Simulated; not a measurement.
# The complex V_F-Pt_Mg in MgF2 (P4_2/mnm) at charge −1, part 2 of 2

How does the lattice of MgF2 (P4_2/mnm) respond to V_F-Pt_Mg at charge −1, and which states lie at the filling edge? The model is a cell of 72 host atoms with 1 site emptied and Pt put on another atom's site.

Plane-wave PAW DFT, PBEsol; relaxation and single points of a defect supercell at fixed charge in a uniform background.

So far: Starting point; Relaxation, PBEsol.

### 3. Single point

Level of this step: plane-wave PAW DFT, PBEsol; single point of a charged defect supercell on the structure relaxed with PBEsol; PAW set soft_1.

Defect states can disperse in a cell of this size, so the energy is taken again at a 2×2×2 shifted mesh, on the relaxed structure. This run also reports how far each state near the gap is spread.

The sampling is now a 2×2×2 shifted mesh.

File qm1.point/input.yaml:

```yaml
crystal:
  checkpoint: "../qm1.relax_smeared.run"
  host: checkpoint
total_charge: -1
basis:
  ecutwfc: 420
  xc_grid: 2
hamiltonian:
  xc: pbesol
  pseudopotentials: { kind: paw, paw: { folder: soft_1 }, xc_functional: pbe }
kpoints:
  mp_grid: { grid: [2, 2, 2], shift: [0.5, 0.5, 0.5] }
scf:
  occupations: { method: fermi_dirac, width: 0.01 }
  max_iter: 80
output:
  forces: true
  eigenvalues: true
  charged_corrections:
    epsilon: [2.03, 2.03, 2.06]
    static_epsilon: [5.73, 5.73, 4.84]
    defect_position: [0.325866, 0.674134, 0.5]
  eigenstates: { localisation: true }
  populations: true
  band_densities: [{ bands: [v1, v1] }, { bands: [c1, c1] }]
  write_density: true
  write_potential: true
  volumetric_format: npy
checkpoint:
  read: "../qm1.relax_smeared.run"
  write: "../qm1.point.run"
  compress: false
  write_wavefunctions: false
  write_every: 100000
```

Command:

```bash
$ dft run input.yaml --threads 4 --pin off --max-ram 15073MiB --backend cpu --events-out ev --progress --plain --runs-dir out
```

Numbers of over 12 decimals in the logs are rounded to 6 here.

Log:

```text
[...]
crystal.checkpoint: the structure is that of <dir>, a `relax` run, at its step 10: its result, under pbesol at a charge of -1 e; 71 atoms read, 0 with a starting moment; crystal.structure_sha256 for this input is
[...]
Crystal: 71 atoms, lattice volume = 791.292 Å³
Basis set: ecut = 420 eV, 15483 PW (Γ), exchange–correlation on 128×128×128 points (8 copies of the dense FFT grid, shifted against one another)
Bands: 360, of which v1, the nominal top of the filled ones, is band 289 counted from 1 (288 counted from 0)
Symmetry: 1 space group operations
[...]
k-points: 4 of 8 (time reversal used)
[...]
SCF iter   4: F=-94086.532929 eV  HF=-94086.532929 eV  |F-HF|=6.24e-8  |Δ(HF+E_count)|=   5.84e-8  Δρ=3.22e-6  dr2=9.48e-8  ethr=1.73e-11  ⟨swp⟩=9.0  Hψ=9535  notcnv=0
SCF 1 converged in 4 iterations: F = -94086.532929 eV  dr2 = 9.48e-8
[...]
SCF converged after 4 iterations
Free energy (F): -94086.532929 eV
[...]
Internal energy: -94086.532929 eV  (E = F + TS)
E sigma→0 (E₀):  -94086.532929 eV
Fermi energy:    7.404724 eV
[...]
--- Forces (eV/Å), atoms counted from 1 ---
  atom   1  Mg    -0.00009384     0.00351177     0.00035676
  atom   2  Mg     0.00070747    -0.00274820     0.00071814
  [... 16 atoms left out ...]
  atom  19  Mg    -0.00160147    -0.00397409    -0.00111395
  [... 5 atoms left out ...]
  atom  25  Pt     0.00379752    -0.01600445    -0.01430382
  [... 1 atom left out ...]
  atom  27  F     -0.00364622     0.00185862     0.00404114
  atom  28  F      0.00159120     0.00278369    -0.00009505
  atom  29  F      0.00123477    -0.00026152    -0.00078577
  atom  30  Mg    -0.00074906    -0.00210850     0.00820908
  [... 1 atom left out ...]
  atom  32  F     -0.00121720     0.00354371     0.00889559
  [... 1 atom left out ...]
  atom  34  F     -0.00728518    -0.00085638    -0.00444910
  [... 26 atoms left out ...]
  atom  61  Mg     0.00053839     0.00118073    -0.00368542
  [... 5 atoms left out ...]
  atom  67  Mg     0.00028970     0.00055104     0.00319407
  [... 4 atoms left out ...]
  max |Σ_I F_I| component: 1.07e-4 eV/Å
[...]
F Makov-Payne    = n/a  (the rows are of the electrons' constant alone; dft place-levels tells what screens the charge)
[...]
--- Band table (eV) ---
[...]
[... further k-points left out ...]
--- Löwdin populations: 71 sites ---
  site symbol       q [e]
     0     Mg      8.3470
     1     Mg      8.3470
  [... 16 atoms left out ...]
    18     Mg      8.3478
  [... 5 atoms left out ...]
    24     Pt     18.0045
  [... 1 atom left out ...]
    26      F      7.7828
    27      F      7.6321
    28      F      7.7835
    29     Mg      8.3478
  [... 1 atom left out ...]
    31      F      7.6318
  [... 1 atom left out ...]
    33      F      7.7827
  [... 26 atoms left out ...]
    60     Mg      8.4279
  [... 5 atoms left out ...]
    66     Mg      8.4281
  [... 4 atoms left out ...]
  spilling = 0.004462 (of n_electrons = 578.000000)
--- Band densities, each state counted as filled ---
  window                                       electrons  max residual (eV)  cut levels
  bands: [v1, v1]                               2.000000             3.5e-9           0
  bands: [c1, c1]                               2.000000             7.0e-5           0
```

It took 81 s on 4 threads of Arm Neoverse V2, shared host; peak memory 4.9 GiB; 5.3 min of CPU time.

Under PBEsol at a 2×2×2 shifted mesh the largest force component on this structure is 0.02 eV/Å.

From eigenstates.tsv, first k-point; energies on the run's zero. The participation number counts the atoms that a state is spread over, of 71; bands count from 0.

```
spin  band  energy (eV)  occupation  participation  largest share on  share
both   283        2.773        2.00            2.0               F29   0.69
both   284        5.273        2.00            2.0              Pt25   0.69
both   285        5.630        2.00            1.6              Pt25   0.78
both   286        5.851        2.00            1.4              Pt25   0.83
both   287        5.999        2.00            1.3              Pt25   0.87
both   288        6.538        2.00            1.6              Pt25   0.78
both   289        8.279        0.00            3.7              Pt25   0.48
both   290       10.032        0.00           66.3              Pt25   0.02
both   291       10.755        0.00           38.5              Pt25   0.08
both   292       10.924        0.00           44.3              Pt25   0.07
both   293       11.478        0.00           48.7               F39   0.04
```

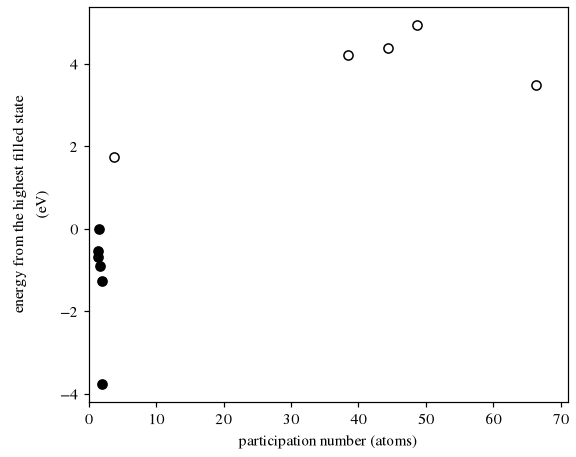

States next to the filling edge at the first k-point: energy against spread. Filled marks are occupied, open marks empty.

Under PBEsol at the first k-point of a 2×2×2 shifted mesh, the highest filled state is spread over 2 of 71 atoms, and the lowest empty one, 1.74 eV above it, is spread over 4 of 71 atoms.

Valence electrons by atom (Löwdin), nearest atoms first, with the excess over far atoms of the same element, which can also hold differences between inequivalent host sites (the log counts sites from 0):

```
atom  distance from the centre (Å)  electrons  excess
Pt25                          0.15     18.005       -
 F28                          2.09      7.632  -0.146
 F32                          2.09      7.632  -0.146
Mg61                          2.62      8.428   0.081
Mg67                          2.62      8.428   0.081
 F27                          2.73      7.783   0.005
 F34                          2.74      7.783   0.005
 F29                          3.06      7.784   0.006
```

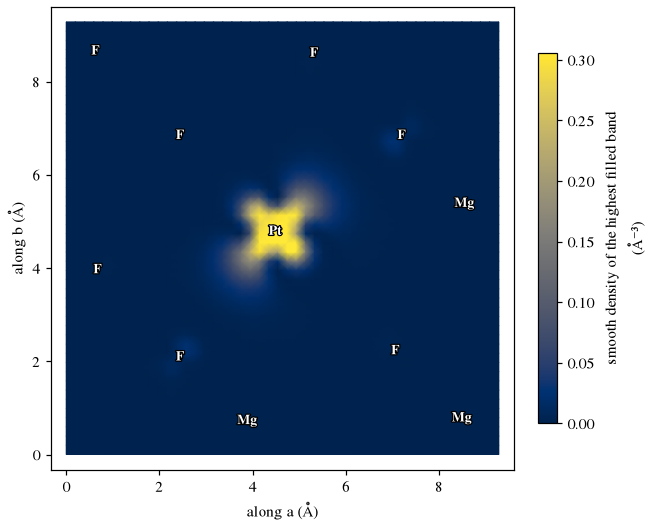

Smooth density of the highest filled band in the ab plane at fractional z = 0.500, through the centre, with atoms of Mg and F and Pt within 0.45 Å of it.

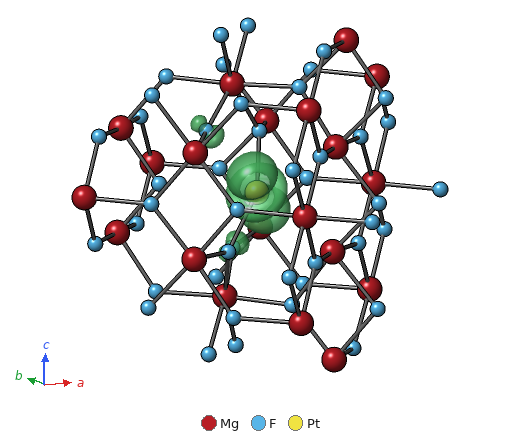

Surface of smooth density of the highest filled band = 0.098 Å⁻³, which holds about 70 % of the integral of its size. Atoms within 5.5 Å of the centre are drawn.

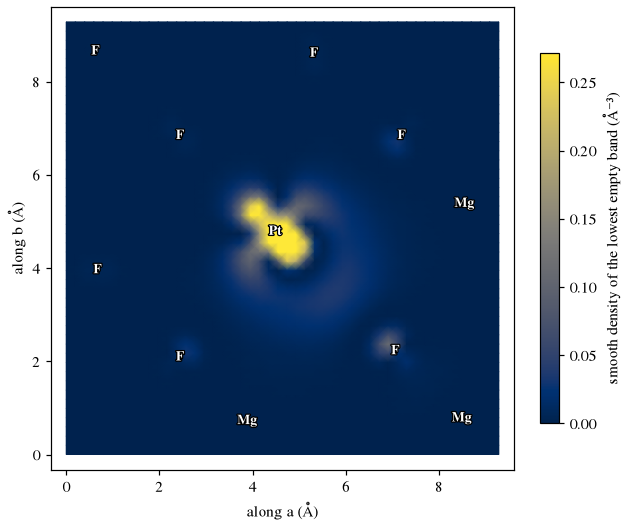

Smooth density of the lowest empty band in the ab plane at fractional z = 0.500, through the centre, with atoms of Mg and F and Pt within 0.45 Å of it.

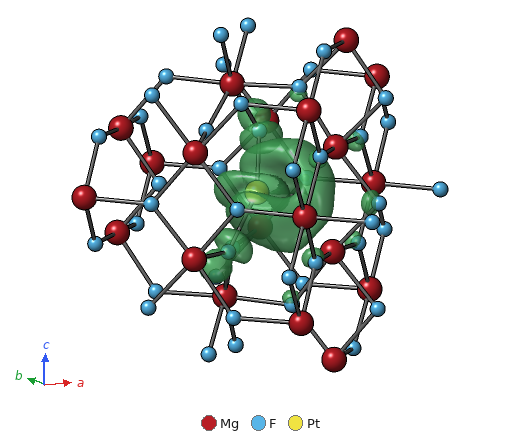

Surface of smooth density of the lowest empty band = 0.025 Å⁻³, which holds about 70 % of the integral of its size. Atoms within 5.5 Å of the centre are drawn.

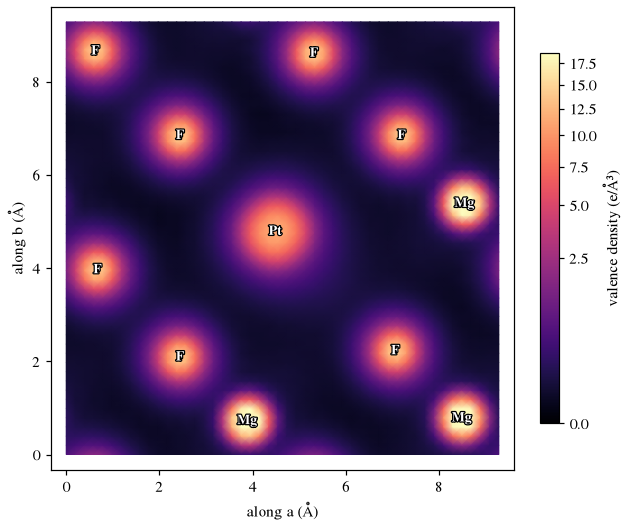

Valence density in the ab plane at fractional z = 0.500, through the centre, with atoms of Mg and F and Pt within 0.45 Å of it. It is the smooth field of the valence electrons, not physical close to the nuclei. The colour scale is stretched toward low values.

### 4. Outcome

```
charge                                                                 : −1
total moment                                                           : none, the run has no spin polarisation
energy gained in the first finished relaxation of this state as set up : 5.45 eV, from the randomly displaced start
largest displacement from the ideal sites                              : 0.84 Å
atoms nearest to the centre                                            : Pt 0.15, F 2.09, F 2.09, Mg 2.62, Mg 2.62, F 2.73, F 2.74 Å
correction by place-levels, image charge and alignment (PBEsol)        : 0.19 eV
highest filled state at the first k-point                              : spread over 2 of 71 atoms
lowest empty state at the first k-point                                : 1.74 eV above it, spread over 4 of 71 atoms
```

What this shows: At charge −1 the cell relaxes by 5.45 eV from its start (a figure that depends in part on that start) in its first finished relaxation; after the last one (PBEsol) atoms stand up to 0.84 Å from the ideal sites; at the first k-point the highest filled state is spread over 2 of 71 atoms and the lowest empty one lies 1.74 eV above it. place-levels (PBEsol) holds charge −1 at 0 μB (lowest) and 2 μB (0.48 eV over the lowest), and puts (0/−1) at 4.62 eV above the valence top, with a gap of 6.89 eV. The energy fell by 5.451 eV from the randomly displaced start; against the sites as typed, Pt25 ends farthest off, by 0.84 Å, once the mean shift is taken out. Against a neutral run at the same places, place-levels reads the difference in charge as narrow (1.24 Å where it is widest against the cell, wide from 1.59 Å); the carrier so read can be that of either run. Fixed occupations did not converge here, and a width of 0.01 eV did. What this leaves open: PBEsol makes the gap too small and tends to spread out bound carriers; spin–orbit coupling, which can matter with heavy atoms, is left out.

[Logs are printed without paths, hosts, clocks, repeated set-up lines and the standing remarks that a program may print on its own settings, such as how far it seeks lower states.]

[Hosts, paths, dates, database ids (printed as entryN), source tags and the programs' standing remarks are cut or masked in the printed files.]

[A defect's name tells the site on which it was built; relaxed atoms can leave that site.]

[For some hosts the program warned that the k-mesh of the response run may be too coarse for force constants and the static dielectric constant; such warnings are not shown here.]
